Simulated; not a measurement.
# Br_F (+1) in a 64-atom cell of YF3 (Pnma), part 2 of 2

Wanted: the geometry of Br_F at charge +1 in YF3 (Pnma), and the states that it brings. We take a cell of 64 host atoms with 1 F taken out and 1 Br put in.

Plane-wave PAW DFT, LDA and PBEsol; relaxation and single points of a defect supercell at fixed charge in a uniform background.

So far: Set-up; Relaxing the atoms, LDA.

## Step 3: Levels and charges at this geometry

Level of this step: plane-wave PAW DFT, LDA; single point of a charged defect supercell on the structure relaxed with LDA.

This run also reports how far each state near the gap is spread, and the spin density at the nuclei.

The input, qp1_M1.point/input.yaml:

```yaml
crystal:
  checkpoint: "../qp1_M1.relax.run"
  host: checkpoint
total_charge: 1
basis:
  ecutwfc: 420
  xc_grid: 2
hamiltonian:
  xc: lda
kpoints:
  mp_grid: { grid: [1, 1, 1], shift: [0.25, 0.25, 0.25] }
magnetization:
  spin_polarized: true
  initial_magnetization: 1
  spin_locking: { lock_magnetization: hard }
scf:
  occupations: { method: fixed }
  max_iter: 60
output:
  forces: true
  eigenvalues: true
  charged_corrections:
    epsilon: [2.84, 2.78, 2.71]
    static_epsilon: [9.26, 9.05, 12.51]
    defect_position: [0.614242, 0.448697, 0.690678]
  eigenstates: { localisation: true }
  populations: true
  efg: {}
checkpoint:
  write: "../qp1_M1.point.run"
  compress: false
  write_wavefunctions: false
  write_every: 100000
```

Started as:

```
> dft run input.yaml --threads 4 --pin off --max-ram 6594MiB --backend cpu --events-out ev --progress --plain --runs-dir out
```

Numbers of over 12 decimals in the logs are rounded to 6 here.

Output:

```text
[...]
crystal.checkpoint: the structure is that of <dir>, a `relax` run, at its step 7: its result, under lda at a charge of 1 e; 64 atoms read, 1 with a starting moment; this run starts in the magnetic order that was found there; [...]
Y: output.efg is read without spin–orbit coupling, which moves field gradients at and beside such atoms by some per cent and up to a factor of two; PAW files take it under magnetization.noncollinear and magnetization.spin_orbit
[...]
Crystal: 64 atoms, lattice volume = 725.146 Å³
Basis set: ecut = 420 eV, 14155 PW (Γ), exchange–correlation on 128×128×120 points (8 copies of the dense FFT grid, shifted against one another)
Bands: 320, of which v1, the nominal top of the filled ones, is band 256 counted from 1 (255 counted from 0)
Symmetry: 1 space group operations
[...]
k-points: 1
[...]
Starting moments: Σ|m| = 1 μB on 1 of 64 sites
[...]
SCF iter   1: F=—  HF=-100097.371645 eV  |F-HF|=—  |Δ(HF+E_count)|=         —  Δρ=5.40e-2 (↑5.22e-2 ↓5.40e-2)  dr2=8.00e1  dr2_m=1.58e-1  M=1.000 μB ∫|m|=1.046 μB  β_m=0.30  ethr=3.10e-3  ⟨swp⟩=5.0  Hψ=1966  notcnv=0  defer=124
[...]
SCF iter  13: F=-100071.124513 eV  HF=-100071.124513 eV  |F-HF|=2.05e-9  |Δ(HF+E_count)|=   1.48e-8  Δρ=5.81e-7 (↑5.17e-7 ↓5.81e-7)  dr2=7.73e-9  dr2_m=7.54e-11  M=1.000 μB ∫|m|=1.073 μB  ethr=1.49e-11  ⟨swp⟩=3.0  Hψ=1446  notcnv=0
SCF 1 converged in 13 iterations: F = -100071.124513 eV  dr2 = 7.73e-9
[...]
SCF converged after 13 iterations
[...]
Magnetization: 1.0000 μB (256.0000 up, 255.0000 down)
Absolute magnetization: 1.0619 μB (∫|ρ↑−ρ↓|, with the PAW one-centre terms)
[...]
Per-site moments (μB) at R_I (Å): [(0.000125246, 0.913121), (-7.576145455129978e-5, 0.931117), (1.12757299266187e-5, 0.918847), [... 61 left out ...]
Free energy (F): -100071.124513 eV
[...]
Internal energy: -100071.124513 eV  (E = F + TS)
E sigma→0 (E₀):  -100071.124513 eV
Fermi energy:    7.240433 (↑ 7.240433, ↓ 7.165869) eV
[...]
--- Forces (eV/Å), atoms counted from 1 ---
  atom   1  Y      0.00502492    -0.00226331     0.00346054
  atom   2  Y      0.00342416    -0.00498332     0.00222944
  [... 19 atoms left out ...]
  atom  22  F     -0.00309812     0.00052761    -0.00237572
  [... 5 atoms left out ...]
  atom  28  F     -0.00187244     0.00032269     0.00066225
  [... 7 atoms left out ...]
  atom  36  Y      0.00052677     0.00314554    -0.00169669
  atom  37  Y      0.00523799    -0.00257507    -0.00920066
  [... 2 atoms left out ...]
  atom  40  Y     -0.00179097     0.00137505     0.00293193
  [... 1 atom left out ...]
  atom  42  F     -0.00119036     0.00326163     0.00148563
  [... 4 atoms left out ...]
  atom  47  F     -0.00188607     0.00419853    -0.00375318
  [... 3 atoms left out ...]
  atom  51  F     -0.00408586    -0.00394621     0.00003602
  [... 6 atoms left out ...]
  atom  58  Br    -0.00451480    -0.00257028    -0.00628731
  [... 1 atom left out ...]
  atom  60  F      0.00529793    -0.00319843     0.00853803
  [... 4 atoms left out ...]
  max |Σ_I F_I| component: 7.91e-6 eV/Å
--- PAW observables at the nuclei: V_zz in 10²¹ V/m², potentials from the cell's mean, atoms counted from 1 ---
  [... 42 lines on atoms farther from the defect left out ...]
  atom  22  F  V_zz =    -4.620320   η = 0.5393   by run symmetry: allowed
            electrostatic potential = -740.674252 V   contact ρ = 3084.708192 e/Å³   contact ρ_s (e/Å³): all electrons +0.096057, valence +0.168447
  [... 10 lines on atoms farther from the defect left out ...]
  atom  28  F  V_zz =    +3.511686   η = 0.5691   by run symmetry: allowed
[...]
atom  36  Y  V_zz =    +7.864848   η = 0.5972   by run symmetry: allowed
[...]
atom  37  Y  V_zz =    +4.796335   η = 0.4734   by run symmetry: allowed
[...]
atom  40  Y  V_zz =   +10.486249   η = 0.2489   by run symmetry: allowed
[...]
atom  42  F  V_zz =    -4.666037   η = 0.2694   by run symmetry: allowed
[...]
atom  47  F  V_zz =    -5.068968   η = 0.7354   by run symmetry: allowed
[...]
atom  51  F  V_zz =    -4.118790   η = 0.8015   by run symmetry: allowed
[...]
atom  58  Br V_zz =   +66.982868   η = 0.1445   by run symmetry: allowed
[...]
atom  60  F  V_zz =    -4.284582   η = 0.4681   by run symmetry: allowed
[...]
F Makov-Payne    = n/a  (the rows are of the electrons' constant alone; dft place-levels tells what screens the charge)
[...]
--- Band table (eV) ---
[...]
--- Löwdin populations: 64 sites ---
  site symbol       q [e]    m [muB]
     0      Y      9.6768     0.0003
     1      Y      9.6584    -0.0004
  [... 19 atoms left out ...]
    21      F      7.4153     0.0342
  [... 5 atoms left out ...]
    27      F      7.3909     0.0790
  [... 7 atoms left out ...]
    35      Y      9.7475    -0.0009
    36      Y      9.8363    -0.0048
  [... 2 atoms left out ...]
    39      Y      9.8076    -0.0001
  [... 1 atom left out ...]
    41      F      7.4269     0.0037
  [... 4 atoms left out ...]
    46      F      7.4289     0.0022
  [... 3 atoms left out ...]
    50      F      7.4336     0.0376
  [... 6 atoms left out ...]
    57     Br      6.4850     0.6280
  [... 1 atom left out ...]
    59      F      7.3913     0.1126
  [... 4 atoms left out ...]
  spilling = 0.002777 (of n_electrons = 511.000000)
```

The job ended after 52 s (4 threads of Arm Neoverse V1, shared host; peak memory 2.4 GiB; 3.4 min of CPU time).

In the SCF lines HF is the Harris–Foulkes energy and dr2 the Hartree energy of the density residual, in eV; the loop may stop once dr2 is under the threshold and the program's other checks hold. Hψ counts applications of the Hamiltonian.

States next to the filling edge at the first k-point, on the run's own zero (eigenstates.tsv). The participation number counts the atoms that a state is spread over, of 64; bands count from 0.

| spin | band | energy (eV) | occupation | participation | largest share on | share |
| --- | --- | --- | --- | --- | --- | --- |
| down | 249 | 6.004 | 1.00 | 29.5 | F31 | 0.07 |
| down | 250 | 6.028 | 1.00 | 22.4 | F23 | 0.11 |
| down | 251 | 6.057 | 1.00 | 21.5 | F27 | 0.10 |
| down | 252 | 6.105 | 1.00 | 13.3 | F57 | 0.14 |
| down | 253 | 6.734 | 1.00 | 5.0 | Br58 | 0.41 |
| down | 254 | 7.166 | 1.00 | 3.5 | Br58 | 0.50 |
| down | 255 | 7.882 | 0.00 | 3.0 | Br58 | 0.55 |
| down | 256 | 13.821 | 0.00 | 4.1 | Y40 | 0.48 |
| down | 257 | 13.916 | 0.00 | 8.1 | Y37 | 0.26 |
| down | 258 | 14.190 | 0.00 | 9.0 | Y36 | 0.31 |
| down | 259 | 14.287 | 0.00 | 12.1 | Y40 | 0.20 |
| up | 250 | 6.020 | 1.00 | 21.7 | F14 | 0.11 |
| up | 251 | 6.049 | 1.00 | 19.4 | F27 | 0.12 |
| up | 252 | 6.099 | 1.00 | 12.7 | F57 | 0.16 |
| up | 253 | 6.564 | 1.00 | 5.5 | Br58 | 0.39 |
| up | 254 | 6.990 | 1.00 | 3.7 | Br58 | 0.48 |
| up | 255 | 7.240 | 1.00 | 3.5 | Br58 | 0.50 |
| up | 256 | 13.805 | 0.00 | 4.1 | Y40 | 0.48 |
| up | 257 | 13.884 | 0.00 | 7.9 | Y37 | 0.26 |
| up | 258 | 14.173 | 0.00 | 8.6 | Y36 | 0.32 |
| up | 259 | 14.271 | 0.00 | 12.3 | Y40 | 0.19 |
| up | 260 | 14.320 | 0.00 | 23.2 | Y37 | 0.11 |

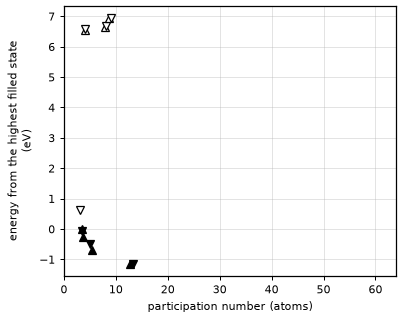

States next to the filling edge at the first k-point: energy against spread. Filled marks are occupied, open marks empty; triangles up and down are the spins.

Under LDA at one point at (¼, ¼, ¼), the highest filled state is spin up, spread over 3 of 64 atoms, and the lowest empty one, 0.64 eV above it, is spin down, spread over 3 of 64 atoms.

Valence electrons by atom (Löwdin), nearest atoms first, with the excess over far atoms of the same element, which can also hold differences between inequivalent host sites (the log counts sites from 0):

| atom | distance from the centre (Å) | electrons | excess |
| --- | --- | --- | --- |
| Br58 | 0.41 | 6.485 | - |
| Y36 | 2.40 | 9.747 | 0.066 |
| F47 | 2.48 | 7.429 | 0.026 |
| F22 | 2.51 | 7.415 | 0.012 |
| F42 | 2.56 | 7.427 | 0.024 |
| F60 | 2.61 | 7.391 | -0.011 |
| F28 | 2.61 | 7.391 | -0.012 |
| Y40 | 2.65 | 9.808 | 0.126 |

The largest moments in the atoms' spheres: Br58 0.43, F60 0.11, F28 0.08, F50 0.07, F51 0.04, F22 0.03 μB.

Isotropic hyperfine couplings from the contact spin densities (Fermi contact term with core polarisation, no dipolar part), the largest:

| atom | isotope | distance from the centre (Å) | contact spin density (e/Å³) | A (MHz) |
| --- | --- | --- | --- | --- |
| F60 | 19F | 2.61 | 0.352 | 219.5 |
| F28 | 19F | 2.61 | 0.216 | 134.5 |
| F50 | 19F | 2.79 | 0.199 | 123.9 |
| Br58 | 79Br | 0.41 | 0.379 | 63.2 |
| F22 | 19F | 2.51 | 0.0961 | 59.9 |
| F51 | 19F | 2.69 | 0.0907 | 56.5 |
| F54 | 19F | 2.79 | 0.0435 | 27.1 |
| F24 | 19F | 5.04 | 0.0178 | 11.1 |
| F56 | 19F | 3.05 | -0.00991 | -6.2 |
| F47 | 19F | 2.48 | -0.00749 | -4.7 |

## Step 4: Single point, PBEsol

PBEsol on the same structure is run to see how far the result rests on the functional, though not on the errors that semilocal functionals share. This run also reports how far each state near the gap is spread, and the spin density at the nuclei.

qp1_M1.pbesol/input.yaml, as its differences from qp1_M1.point/input.yaml of step 3:

```diff
@@ -8,3 +8,3 @@
 hamiltonian:
-  xc: lda
+  xc: pbesol
 kpoints:
@@ -16,3 +16,3 @@
 scf:
-  occupations: { method: fixed }
+  occupations: { method: fermi_dirac, width: 0.01 }
   max_iter: 60
@@ -28,4 +28,9 @@
   efg: {}
+  band_densities: [{ bands: [v1, v1] }, { bands: [c1, c1] }]
+  write_density: true
+  write_potential: true
+  volumetric_format: npy
 checkpoint:
-  write: "../qp1_M1.point.run"
+  read: "../qp1_M1.relax.run"
+  write: "../qp1_M1.pbesol.run"
   compress: false
```

Output:

```text
[...]
Warning: checkpoint.read: hamiltonian.xc differs: saved lda, current pbesol; the SCF iterates under this deck's functional from the saved state
[...]
Crystal: 64 atoms, lattice volume = 725.146 Å³
Basis set: ecut = 420 eV, 14155 PW (Γ), exchange–correlation on 128×128×120 points (8 copies of the dense FFT grid, shifted against one another)
Bands: 320, of which v1, the nominal top of the filled ones, is band 256 counted from 1 (255 counted from 0)
Symmetry: 1 space group operations
[...]
k-points: 1
[...]
Starting moments: Σ|m| = 1 μB on 64 of 64 sites; this step starts from the density that it was given
[...]
iter 1 solved again at ethr=3.42e-5 eV; its pass at ethr=3.10e-3 eV (dr2=1.75e-1 eV) is discarded
[...]
--- Löwdin populations: 64 sites ---
  site symbol       q [e]    m [muB]
     0      Y      9.6552     0.0003
     1      Y      9.6369    -0.0005
[...]
21      F      7.4232     0.0338
[...]
27      F      7.3983     0.0784
[...]
35      Y      9.7275    -0.0017
    36      Y      9.8176    -0.0059
[...]
39      Y      9.7888    -0.0010
  [... 1 atom left out ...]
    41      F      7.4345     0.0036
  [... 4 atoms left out ...]
    46      F      7.4364     0.0022
  [... 3 atoms left out ...]
    50      F      7.4421     0.0370
  [... 6 atoms left out ...]
    57     Br      6.4851     0.6347
  [... 1 atom left out ...]
    59      F      7.3985     0.1126
  [... 4 atoms left out ...]
  spilling = 0.002702 (of n_electrons = 511.000000)
--- Band densities, each state counted as filled ---
  window                                       electrons  max residual (eV)  cut levels
  bands: [v1, v1]                    1.000000 + 1.000000             5.4e-5           0
  bands: [c1, c1]                    1.000000 + 1.000000             3.5e-5           0
[key lines of the parts left out:]
SCF converged after 9 iterations
Magnetization: 1.0000 μB (256.0000 up, 255.0000 down)
Free energy (F): -101214.202235 eV
Fermi energy:    7.826423 (↑ 10.777984, ↓ 7.816095) eV
```

Wall time 52 s (4 threads); peak memory 2.5 GiB.

Under PBEsol at one point at (¼, ¼, ¼) the largest force component on this structure is 0.06 eV/Å.

Under PBEsol at one point at (¼, ¼, ¼), the highest filled state is spin up, spread over 4 of 64 atoms, and the lowest empty one, 0.80 eV above it, is spin down, spread over 3 of 64 atoms.

The largest moments in the atoms' spheres: Br58 0.44, F60 0.11, F28 0.08, F50 0.07, F51 0.04, F22 0.03 μB.

Isotropic hyperfine couplings from the contact spin densities (Fermi contact term with core polarisation, no dipolar part), the largest:

| atom | isotope | distance from the centre (Å) | contact spin density (e/Å³) | A (MHz) |
| --- | --- | --- | --- | --- |
| F60 | 19F | 2.61 | 0.366 | 228.1 |
| F28 | 19F | 2.61 | 0.227 | 141.6 |
| F50 | 19F | 2.79 | 0.207 | 129.0 |
| F22 | 19F | 2.51 | 0.103 | 64.2 |
| F51 | 19F | 2.69 | 0.0965 | 60.1 |

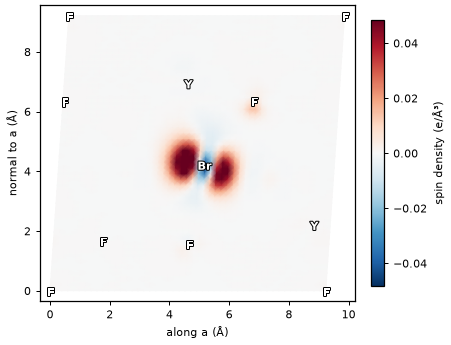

Spin density in the ab plane at fractional z = 0.692, through the centre, with atoms of Y and F and Br within 0.45 Å of it.

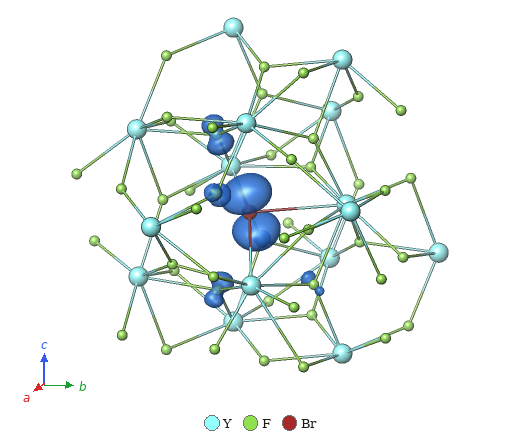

Surface of spin density = 0.088 e/Å³, which holds about 50 % of the integral of its size. Atoms within 5.5 Å of the centre are drawn.

From the caveats of place-levels on the LDA run of this state at one point at (¼, ¼, ¼), each cut to its opening words:

- charge +1 (1 μB): how wide its charge is, is not read beside other atoms or cores, and a band state would take no correction
- charge +1 (1 μB): it set out from the moments of a save, which an earlier run chose

## Step 5: What came out

| Property | Result |
| --- | --- |
| charge | +1 |
| total moment | 1.00 μB, locked in the input |
| energy gained in the first finished relaxation of this state as set up | 5.51 eV, from the randomly displaced start |
| largest displacement from the ideal sites (LDA) | 0.48 Å |
| neighbours of Br58 (LDA) | F 2.40, F 2.47, F 2.56, Y 2.60, Y 2.61, F 2.70, F 2.74, F 2.75 Å |
| correction by place-levels, image charge and alignment (LDA) | 0.46 eV |
| move of Br58 off its site | 0.41 Å |
| highest filled state at the first k-point (LDA, one point at (¼, ¼, ¼)) | spin up, spread over 3 of 64 atoms |
| lowest empty state at the first k-point (LDA, one point at (¼, ¼, ¼)) | 0.64 eV above it, spin down, spread over 3 of 64 atoms |
| largest moment in an atom's sphere (LDA, one point at (¼, ¼, ¼)) | 0.43 μB on Br58 |
| largest contact hyperfine coupling (LDA, one point at (¼, ¼, ¼)) | 220 MHz (19F, F60) |
| highest filled state at the first k-point (PBEsol, one point at (¼, ¼, ¼)) | spin up, spread over 4 of 64 atoms |
| lowest empty state at the first k-point (PBEsol, one point at (¼, ¼, ¼)) | 0.80 eV above it, spin down, spread over 3 of 64 atoms |
| largest moment in an atom's sphere (PBEsol, one point at (¼, ¼, ¼)) | 0.44 μB on Br58 |
| largest contact hyperfine coupling (PBEsol, one point at (¼, ¼, ¼)) | 228 MHz (19F, F60) |

At charge +1 the cell relaxes by 5.51 eV from its start (a figure that depends in part on that start) in its first finished relaxation; after the last one (LDA) atoms stand up to 0.48 Å from the ideal sites; at the first k-point (LDA, one point at (¼, ¼, ¼)) the highest filled state is spread over 3 of 64 atoms and the lowest empty one lies 0.64 eV above it. place-levels (LDA) holds charge +1 at 1 μB, and puts (+1/0) at 1.46 eV above the valence top, with a gap of 8.08 eV. The energy fell by 5.511 eV from the randomly displaced start; against the sites as typed, Y40 ends farthest off, by 0.48 Å. Limits (LDA results): one k-point off the zone centre stands for the whole zone; the images are only 8.5 Å apart; LDA makes the gap too small and tends to spread out bound carriers.

[Logs are printed without paths, hosts, clocks, repeated set-up lines and the standing remarks that a program may print on its own settings, such as how far it seeks lower states.]

[Hosts, paths, dates, database ids (printed as entryN), source tags and the programs' standing remarks are cut or masked in the printed files.]

[A defect's name tells the site on which it was built; relaxed atoms can leave that site.]

[For some hosts the program warned that the k-mesh of the response run may be too coarse for force constants and the static dielectric constant; such warnings are not shown here.]
